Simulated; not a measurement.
# P_O in BaO: formation energy and charge states

P on an O site (P_O) in BaO (Fm3̄m), in a supercell of 54 atoms. The total energies were computed with r²SCAN. Formation energies are given with chemical potentials of the pure elements. For O that is the O-rich limit. Other conditions shift all charge states alike, by an amount that depends on the compounds of P too. The solid line is the lowest formation energy, dotted lines continue each charge state, and the slope is the charge.

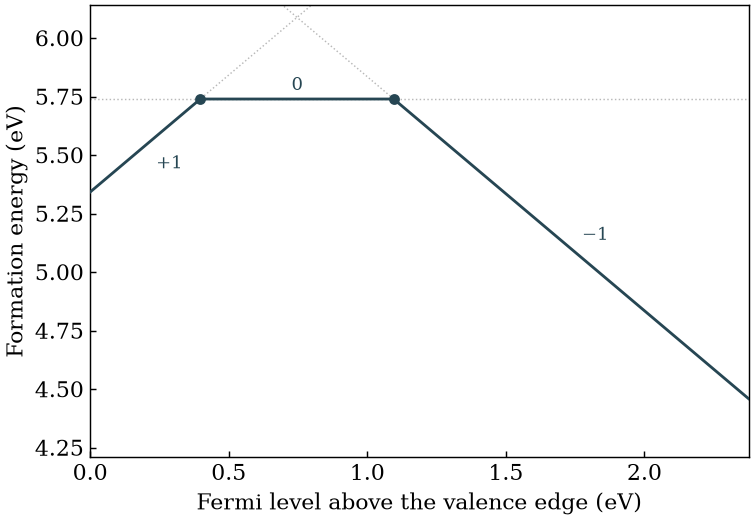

From the valence edge to the conduction edge the lowest charge state goes +1 → 0 → −1. The transition levels are ε(+1/0) = 0.40 eV and ε(0/−1) = 1.10 eV above the valence edge.

Charge states from +1 to −1 were run. The corrections for finite cell size reach 0.17 eV. The gap is 2.38 eV in r²SCAN, as a rule still less than the measured one. P is taken from the pure element. If one of its compounds is more stable under these conditions, the defect costs more, by the same amount in every charge state.

Measured cost of this study's runs, whether or not they are used above, all on 4 threads of Arm Neoverse V1, shared host:

| run | level | formula | atoms | charge | k-mesh | cutoff | runs | wall time |
| --- | --- | --- | --- | --- | --- | --- | --- | --- |
| relaxation of atoms | r2SCAN | Ba27PO26 | 54 | -1 | 1×1×1 | 500 eV | 1 | 2.7 min |
| relaxation of atoms | r2SCAN, spin-polarised | Ba27PO26 | 54 | 0 | 1×1×1 | 500 eV | 1 | 17 min |
| relaxation of atoms | r2SCAN | Ba27PO26 | 54 | +1 | 1×1×1 | 500 eV | 1 | 4 min |
| relaxation of atoms | r2SCAN, spin-polarised | Ba27PO26 | 54 | +1 | 1×1×1 | 500 eV | 1 | 14 min |
| SCF and bands | r2SCAN | BaO | 2 | 0 | 3×3×3 | 500 eV | 1 | 1.6 s |
| SCF, from a saved state | r2SCAN | Ba27PO26 | 54 | -1 | 2×2×2 | 500 eV | 1 | 3.1 min |
| SCF, from a saved state | r2SCAN, spin-polarised | Ba27PO26 | 54 | 0 | 2×2×2 | 500 eV | 3 | 11 to 15 min each |
| SCF and fields at the nuclei, from a saved state | r2SCAN, spin-polarised | Ba27PO26 | 54 | 0 | 2×2×2 | 500 eV | 1 | 7.7 min |
| SCF, from a saved state | r2SCAN | Ba27PO26 | 54 | +1 | 2×2×2 | 500 eV | 1 | 4.2 min |
| SCF and fields at the nuclei, from a saved state | r2SCAN, spin-polarised | Ba27PO26 | 54 | +1 | 2×2×2 | 500 eV | 1 | 9.6 min |
| SCF and bands | r2SCAN | BaO | 2 | 0 | 6×6×6 | 500 eV | 1 | 2.1 s |
| place-levels (post-processing) | r2SCAN | Ba27PO26 | 54 | 0 | – | – | 1 | 0.49 s |

Each time is that of one step. Some steps read the files of earlier runs, which need not all be listed here.
